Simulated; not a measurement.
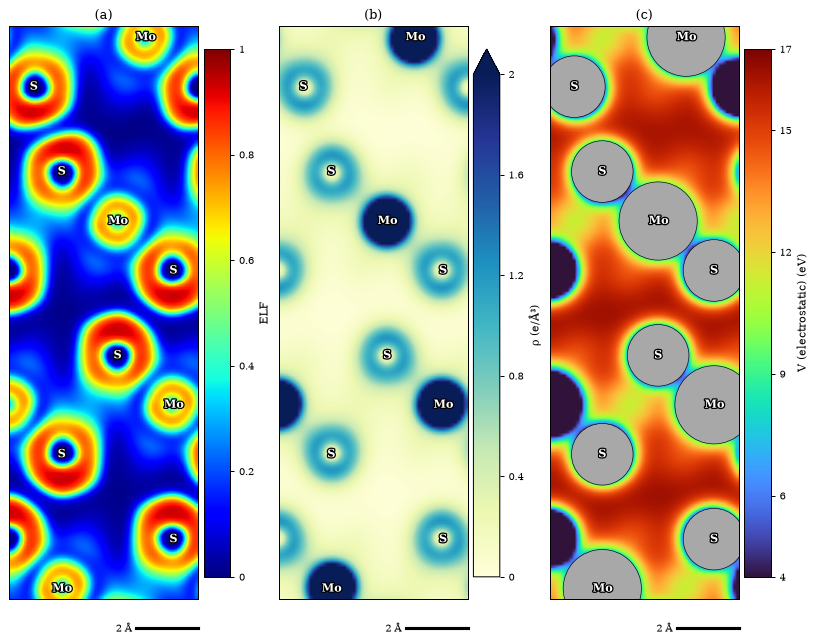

*MoS2. (a) electron localisation function; (b) valence charge density (pseudo); (c) electrostatic potential (local pseudopotential plus Hartree) felt by an electron on the (010) plane of the conventional cell. Grey discs cover the atomic cores in the potential map.*

Space group C2/m; not relaxed (largest force 0.5 eV/Å); computed without spin polarisation; PAW files of the earlier set (soft_1).

Computed with DFT PBE+D3(BJ), scalar-relativistic, plane waves, PAW.

What do the fields say about this system?

Answer. The plane passes through Mo and S nuclei. Mo–S (2.42 Å): ρ at the midpoint is about 0.56 e/Å³; the ELF peaks at about 0.80 in the valence shell of S, 0.8 Å from its nucleus, and is about 0.40 at the midpoint. Between the atoms the lowest density in this plane is 0.02 e/Å³. The features right at Mo lie inside the PAW spheres, where the map follows smoothed inner orbitals and isn't to be read closely. Outside the cores the potential energy rises away from the atoms and is highest about 2.2 Å from the nearest atoms; its zero is arbitrary.

A run of the PBE+D3(BJ) single point behind this (9 atoms in its input) needed 15 s of wall time on 4 threads of AMD EPYC 7R43 (Zen 3), with a peak memory of 1.1 GiB. The command was `dft run input.yaml --threads 4 --pin off --max-ram 8192MiB --backend cpu --events-out ev --progress --plain --runs-dir out`. The host was shared with other jobs. The program was a development build.
